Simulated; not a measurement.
Run report: CuAu, single-point calculation

The run: single-point calculation of CuAu (2 atoms in the cell). Method and program: DFT, r2SCAN, PAW with the program's default frozen-core files, scalar-relativistic; levels and slopes on a fine mesh, independent-particle optical spectra, no spin polarisation.

The structure derives from an entry of the Crystallography Open Database. It belongs to a series of runs on one base structure; here: PAW files in place of LAPW. Figures and captions count atoms from 1; the log counts them from 0 in places.

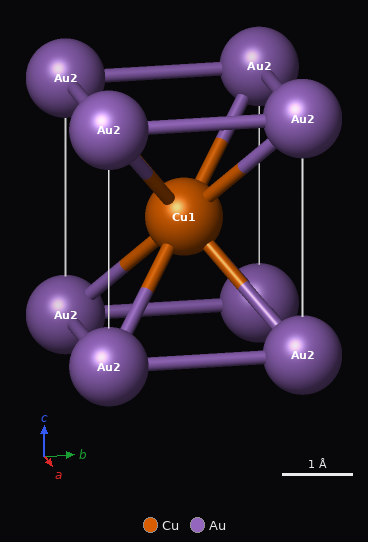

Fig. 1: The structure as given in the input (ball-and-stick view of the cell of the calculation, seen slightly off an axis; atoms are numbered from 1 in the order of the input). An atom can appear more than once, as a periodic image. Near neighbours in the periodic cell (some may lie outside the picture): Cu has 8 Au at 2.69 Å and 4 Cu at 2.86 Å; Au has 4 Au at 2.86 Å and 8 Cu at 2.69 Å.

## Input file
```yaml
crystal:
  lattice:
    - [2.86373313247, 0.0, 0.0]
    - [0.0, 2.86373313247, 0.0]
    - [0.0, 0.0, 3.54317714744]
  atoms:
    - { symbol: Cu, position: [0.5, 0.5, 0.5] }
    - { symbol: Au, position: [0.0, 0.0, 0.0] }
kpoints:
  mp_grid: { grid: [14, 14, 12] }
scf:
  occupations: { method: fermi_dirac, width: 0.1 }
hamiltonian:
  xc: r2scan
  pseudopotentials: { kind: paw }
output:
  forces: true
  stress: true
  eigenvalues: true
  eigenstates:
    nscf_kmesh: { grid: [20, 20, 16] }
    de_dk: true
    e_range: [-14, 14]
  optics:
    e_range: [0, 30]
    de: 0.2
    sigma: 0.1
    bands: { spectra_wanted_up_to: 30 }
    nscf_kmesh: { grid: [20, 20, 16] }
    drude_damping: 0.2
checkpoint:
  write: ck
  write_wavefunctions: false
```

Command:
```bash
dft run input.yaml --threads 1 --pin off --max-ram 3072MiB --backend cpu --events-out ev --progress --plain --runs-dir out
```

## Output
```
Engine: dft, aarch64-unknown-linux-gnu
Pseudopotentials: kind: paw
Pseudopotential: Cu, paw, valence charge 19, recommended cutoff 500 eV (meta_gga), Cu.paw
Pseudopotential: Au, paw, valence charge 19, recommended cutoff 500 eV (meta_gga), Au.paw
Functional definition: r2SCAN
  parameter k0 = 0.174
  parameter k1 = 0.065
  parameter a1 = 4.9479
  exchange = r2scan_x(k0 = k0, k1 = k1, a1 = a1)
  correlation = r2scan_c
Crystal: 2 atoms, lattice volume = 29.057 Å³
Basis set: ecut = 500 eV, 733 PW (Γ), exchange–correlation on 96×96×108 points (64 copies of the dense FFT grid, shifted against one another)
Bands: 23, of which v1, the nominal top of the filled ones, is band 19 counted from 1 (18 counted from 0)
Symmetry: 16 space group operations
Space group: P4/mmm (ITA 123), of the structure as read, at distance tolerance 3.1e-5 Å
k-points: 252 of 2352
Non-local potential: Cu, projectors of the file, l = 0: 3, l = 1: 2, l = 2: 3, l = 3: 1
Non-local potential: Au, projectors of the file, l = 0: 3, l = 1: 2, l = 2: 2, l = 3: 1
PAW form: soft (Blöchl's): semilocal exchange-correlation on the pseudo side does not see the compensation charge
PAW frozen core: Cu, regenerated for the run's functional (the file was generated under x = pbe(κ = 0.804, μ = 0.2195149727645171), c = pbe(β = 0.06672455060314922))
PAW frozen core: Au, regenerated for the run's functional (the file was generated under x = pbe(κ = 0.804, μ = 0.2195149727645171), c = pbe(β = 0.06672455060314922))
PAW one-centre angular grid: Cu, 590 points (default); XC on 160 Gauss nodes
PAW one-centre angular grid: Au, 590 points (default); XC on 160 Gauss nodes
Initial density: superposition of atomic densities (neutral atoms: chi_scale 0, normalization atom), corrected by the library's trained network
Initial wavefunctions: pseudopotential atomic-orbital guess
Functional: x = r2scan, c = r2scan; τ floored in thin density (d = 2e-4 eV/Å³)
SCF iter   1: F=—  HF=-19794.892026 eV  |F-HF|=—  |Δ(HF+E_count)|=         —  Δρ=3.01e-2  dr2=1.58e-1  dr2_τ=6.84e-3  ethr=1.77e-3  ⟨swp⟩=5.0  Hψ=21771  notcnv=0
preconditioner: auto → Kerker (q_TF=auto, 2.853 Å⁻¹)  [metal: Δε(μ)=0.048 eV  Ē_g=11.331 eV  σ=0.100 eV  W_gap=0.12  n_scr=14 (ndim 8)  ℏωp=32.3 eV  f_vac=0.000  D(μ)=0.43/eV (n_scr^D=0)]
SCF iter   2: F=—  HF=-19794.879285 eV  |F-HF|=—  |Δ(HF+E_count)|=   1.27e-2  Δρ=1.34e-2  dr2=3.95e-2  dr2_τ=1.99e-3  ethr=4.16e-4  ⟨swp⟩=2.1  Hψ=10615  notcnv=0  defer=11
SCF iter   3: F=—  HF=-19794.869046 eV  |F-HF|=—  |Δ(HF+E_count)|=   1.02e-2  Δρ=9.58e-3  dr2=1.71e-2  dr2_τ=6.27e-4  ethr=1.04e-4  ⟨swp⟩=2.0  Hψ=10953  notcnv=0  defer=11
SCF iter   4: F=—  HF=-19794.866944 eV  |F-HF|=—  |Δ(HF+E_count)|=   2.10e-3  Δρ=3.62e-3  dr2=2.76e-3  dr2_τ=6.50e-5  ethr=4.51e-5  ⟨swp⟩=1.0  Hψ=7805  notcnv=0  defer=11
SCF iter   5: F=—  HF=-19794.866754 eV  |F-HF|=—  |Δ(HF+E_count)|=   1.90e-4  Δρ=8.77e-4  dr2=2.10e-4  dr2_τ=5.50e-6  ethr=7.27e-6  ⟨swp⟩=2.1  Hψ=7677  notcnv=0  defer=11
SCF iter   6: F=—  HF=-19794.866878 eV  |F-HF|=—  |Δ(HF+E_count)|=   1.24e-4  Δρ=2.76e-4  dr2=2.04e-5  dr2_τ=1.19e-6  ethr=5.53e-7  ⟨swp⟩=2.0  Hψ=8484  notcnv=0  defer=11
SCF iter   7: F=—  HF=-19794.866888 eV  |F-HF|=—  |Δ(HF+E_count)|=   9.95e-6  Δρ=1.12e-4  dr2=2.92e-6  dr2_τ=6.95e-8  ethr=5.36e-8  ⟨swp⟩=2.0  Hψ=8048  notcnv=0  defer=11
SCF iter   8: F=—  HF=-19794.866895 eV  |F-HF|=—  |Δ(HF+E_count)|=   6.64e-6  Δρ=2.21e-5  dr2=1.73e-7  dr2_τ=6.91e-9  ethr=7.68e-9  ⟨swp⟩=2.0  Hψ=8471  notcnv=0  defer=11
SCF iter   9: F=—  HF=-19794.866895 eV  |F-HF|=—  |Δ(HF+E_count)|=   1.24e-7  Δρ=5.62e-6  dr2=1.26e-8  dr2_τ=4.72e-10  ethr=4.54e-10  ⟨swp⟩=2.0  Hψ=8445  notcnv=0  defer=11
SCF iter  10: F=—  HF=-19794.866895 eV  |F-HF|=—  |Δ(HF+E_count)|=   4.68e-9  Δρ=2.30e-6  dr2=2.10e-9  dr2_τ=4.05e-11  ethr=3.33e-11  ⟨swp⟩=2.1  Hψ=8503  notcnv=0  defer=11
SCF iter  11: F=—  HF=-19794.866895 eV  |F-HF|=—  |Δ(HF+E_count)|=   1.11e-9  Δρ=6.20e-7  dr2=1.26e-10  dr2_τ=2.92e-12  ethr=5.53e-12  ⟨swp⟩=2.0  Hψ=8536  notcnv=0  defer=11
SCF iter  12: F=—  HF=-19794.866895 eV  |F-HF|=—  |Δ(HF+E_count)|=  1.53e-10  Δρ=2.04e-7  dr2=1.26e-11  dr2_τ=5.43e-13  ethr=1.00e-12  ⟨swp⟩=2.1  Hψ=8195  notcnv=0  defer=11
SCF iter  13: F=-19794.866895 eV  HF=-19794.866895 eV  |F-HF|=7.28e-12  |Δ(HF+E_count)|=  1.09e-11  Δρ=8.49e-8  dr2=1.85e-12  dr2_τ=4.58e-14  ethr=1.00e-12  ⟨swp⟩=5.2  Hψ=24243  notcnv=0
the search or the solves at the SCF's close seem to have found levels that the self-consistency loop had missed (the run counts 2). By its estimate they hold under 1e-12 electrons; where the run keeps them, the occupations were computed again with them
SCF 1 converged in 13 iterations: F = -19794.866895 eV  dr2 = 1.85e-12
  greatest PAW one-centre occupation: 1.003 electrons in one spin orbital (limit 2), on the Au atom at site 1 (counted from 0), in its partial waves of l = 0
```

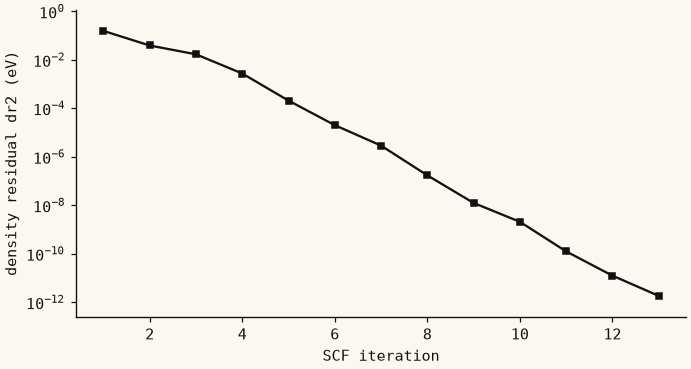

Fig. 2: Convergence of the self-consistent field: density residual dr2 against the SCF iteration. The residual falls at every step.

```
NSCF: frozen V_eff on 594 k-points
Optics k sum: 0 of 594 k-points
Optics k sum: 30 of 594 k-points
Optics k sum: 60 of 594 k-points
Optics k sum: 90 of 594 k-points
Optics k sum: 119 of 594 k-points
Optics k sum: 149 of 594 k-points
Optics k sum: 179 of 594 k-points
Optics k sum: 208 of 594 k-points
Optics k sum: 238 of 594 k-points
Optics k sum: 268 of 594 k-points
Optics k sum: 297 of 594 k-points
Optics k sum: 327 of 594 k-points
Optics k sum: 357 of 594 k-points
Optics k sum: 387 of 594 k-points
Optics k sum: 416 of 594 k-points
Optics k sum: 446 of 594 k-points
Optics k sum: 476 of 594 k-points
Optics k sum: 505 of 594 k-points
Optics k sum: 535 of 594 k-points
Optics k sum: 565 of 594 k-points
Optics k sum: 594 of 594 k-points
Optics k sum: 0 of 594 k-points
Optics k sum: 30 of 594 k-points
Optics k sum: 60 of 594 k-points
Optics k sum: 90 of 594 k-points
Optics k sum: 119 of 594 k-points
Optics k sum: 149 of 594 k-points
Optics k sum: 179 of 594 k-points
Optics k sum: 208 of 594 k-points
Optics k sum: 238 of 594 k-points
Optics k sum: 268 of 594 k-points
Optics k sum: 297 of 594 k-points
Optics k sum: 327 of 594 k-points
Optics k sum: 357 of 594 k-points
Optics k sum: 387 of 594 k-points
Optics k sum: 416 of 594 k-points
Optics k sum: 446 of 594 k-points
Optics k sum: 476 of 594 k-points
Optics k sum: 505 of 594 k-points
Optics k sum: 535 of 594 k-points
Optics k sum: 565 of 594 k-points
Optics k sum: 594 of 594 k-points
Optics k sum: 0 of 594 k-points
Optics k sum: 30 of 594 k-points
Optics k sum: 60 of 594 k-points
Optics k sum: 90 of 594 k-points
Optics k sum: 119 of 594 k-points
Optics k sum: 149 of 594 k-points
Optics k sum: 179 of 594 k-points
Optics k sum: 208 of 594 k-points
Optics k sum: 238 of 594 k-points
Optics k sum: 268 of 594 k-points
Optics k sum: 297 of 594 k-points
Optics k sum: 327 of 594 k-points
Optics k sum: 357 of 594 k-points
Optics k sum: 387 of 594 k-points
Optics k sum: 416 of 594 k-points
Optics k sum: 446 of 594 k-points
Optics k sum: 476 of 594 k-points
Optics k sum: 505 of 594 k-points
Optics k sum: 535 of 594 k-points
Optics k sum: 565 of 594 k-points
Optics k sum: 594 of 594 k-points
NSCF: frozen V_eff on 594 k-points
output.optics: what the bands over the 50 summed would add to eps1, eps2 and the energy-loss function is held between a lower and an upper bound (5 Lanczos steps). eps1, eps2 and their loss function (loss_summed_bands) are given on every row as the summed bands alone make them. Along an axis, on a row where the two bounds hold the loss function to about 1 % of the greater of itself and 0.5 % of |1/eps|, its cell (loss_completed) is given, with the completed eps1 and eps2 that it is formed of (a cell that is left empty reads nan in the table and null in the record). The two bounds hold it so along every axis on all 150 rows up to 30.000 eV. The run works to bound the rows up to 30.000 eV and no higher ones: a peak of the loss function over that energy may be left empty with no warning. To have the run work for it, set output.optics.bands.spectra_wanted_up_to to a higher energy. perfect_screening_sum, loss_f_sum_n_eff and, beside carriers, perfect_screening_limit are those of loss_summed_bands: over the bounded function the two sums would run over rows that are not all bounded, and lack what the bands left out lay past the top of the energy grid. Bounded is said of the bands left out alone, which are those that the basis at basis.ecutwfc holds: it says nothing of that cutoff, of the k-point mesh, of what the sum inside its cells errs by (eps2_relative_error), of the factors of all_electron_strengths, nor of how far the SCF is converged. The bands left out are taken at the k-points, and what their mean over the points' cells stands off that by is in neither bound: the run's estimate of it, which the test of a row counts in, is 0.01 % of |eps| at the most among the values given; where the mean stood off by over 0.5 % the points' spread read 0.1 to 3 times that
SCF converged after 13 iterations
Free energy (F): -19794.866895 eV
Harris-Foulkes:  -19794.866895 eV  (|F-HF|=7.28e-12)
Internal energy: -19794.851387 eV  (E = F + TS)
E sigma→0 (E₀):  -19794.859141 eV
Entropy (-TS):   -0.015508 eV (-7.754 meV/atom)
Fermi energy:    18.873476 eV
--- Per-component energies (eV) ---
  E_band       = -601.670070
  E_kinetic    = 905.029278
  E_local      = -5908.826267  (includes V_loc(G=0)·N_el)
  E_nonlocal   = 476.280411
  E_hartree    = 2601.405488
  E_xc         = -301.592765
  E_vxc        = -430.849568  (∫ρ·V_xc dr)
  E_paw        = -11414.216478  (= ΣΔE_a)
  E_vpaw       = -875.894918  (= ΣTr[D̂ρ^β])
  E_aug_tail   = 0.000860  (compensation charges beyond the density's cutoff)
  E_vtau       = 29.779059  (kinetic-family band-sum trace: ∫τ·v_τ [+ j·A + Jᵃ·Aᵃ] dr)
  E_ewald      = -6152.454481
  E_core_change = -0.477432  (= ΣΔE_core)
  E_smearing   = -0.015508  (= −TS)
  E_closure    = 0.000000  (closes the sum)
  Σ components = -19794.866895   (vs F -19794.866895, Δ=0.00e0)
--- Forces (eV/Å), atoms counted from 1 ---
  atom   1  Cu     0.00000000    -0.00000000     0.00000000
  atom   2  Au     0.00000000     0.00000000     0.00000000
  max |Σ_I F_I| component: 6.31e-30 eV/Å
--- Stress (GPa, compression-positive) ---
        0.020173       0.000000       0.000000
        0.000000       0.020173       0.000000
        0.000000       0.000000      -0.031794
  P = ⅓ Tr σ = 0.0029 GPa (0.029 kbar)
--- Band table (eV; the first three rows and the last of 252) ---
  k-point 0: bands = ["-97.2807", "-89.1618", "-53.1283", "-53.1144", "-53.1144", "-40.0019", "-39.9483", "-39.9483", "8.7991", "12.0512", "12.1945", "14.5162", "14.5162", "15.4366", "16.0341", "16.6512", "17.0640", "17.2920", "17.2920", "21.9944", "28.4398", "28.6342", "28.6342"]
  k-point 1: bands = ["-97.2807", "-89.1618", "-53.1283", "-53.1144", "-53.1144", "-40.0026", "-39.9483", "-39.9483", "8.8964", "12.0720", "12.2325", "14.5290", "14.5290", "15.4534", "16.0044", "16.6315", "17.0446", "17.2304", "17.2304", "21.3677", "28.8228", "28.8228", "29.2065"]
  k-point 2: bands = ["-97.2807", "-89.1617", "-53.1284", "-53.1144", "-53.1144", "-40.0045", "-39.9482", "-39.9482", "9.1804", "12.1306", "12.3415", "14.5663", "14.5663", "15.5015", "15.9218", "16.5723", "16.9891", "17.0640", "17.0640", "20.0154", "29.3688", "29.3688", "30.9736"]
  k-point 251: bands = ["-97.2790", "-89.1516", "-53.1274", "-53.1274", "-53.1264", "-40.0725", "-40.0725", "-39.9870", "12.1177", "12.7992", "12.7992", "15.2705", "15.5296", "15.5296", "15.5685", "16.6206", "16.8544", "17.0302", "24.3938", "24.5810", "24.5810", "24.8801", "25.7593"]
--- Fermi surface from the table of eigenstates, both spin states counted (twice the sheets' area in a run without spin) ---
  How far the three rows differ hints at the mesh's error and does not bound it.
  reading                E - E_F (eV)   area (Å⁻²)  resistivity times mean free path along x, y, z (Ω·m²), under one mean free path over the surface
  by tetrahedra                0.0260       38.502  7.5231e-16  7.5231e-16  8.9308e-16
  by the states' slopes       -0.0156       34.115  9.0991e-16  9.0991e-16  8.6975e-16
  on every second point        0.1070       33.627  9.3028e-16  9.3028e-16  8.6960e-16
```

## Summary

```json
{"quantity": "outcome", "value": "converged"}
{"quantity": "space group (tolerance 0.01 Å)", "value": "P4/mmm (123)"}
{"quantity": "electrons treated", "value": "38"}
{"quantity": "free energy", "value": "−19794.8669 eV"}
{"quantity": "Fermi energy", "value": "18.873 eV"}
{"quantity": "pressure", "value": "0.00 GPa"}
{"quantity": "largest force (length of the vector)", "value": "under 0.001 eV/Å"}
{"quantity": "hardware", "value": "1 thread of Arm Neoverse V1, 24 GiB of memory available, shared host"}
{"quantity": "wall time", "value": "11 min"}
{"quantity": "peak memory", "value": "2.1 GiB"}
```

Warnings of the run: the optical spectrum is taken on partly filled bands. Spin–orbit coupling is left out, which matters for Au.
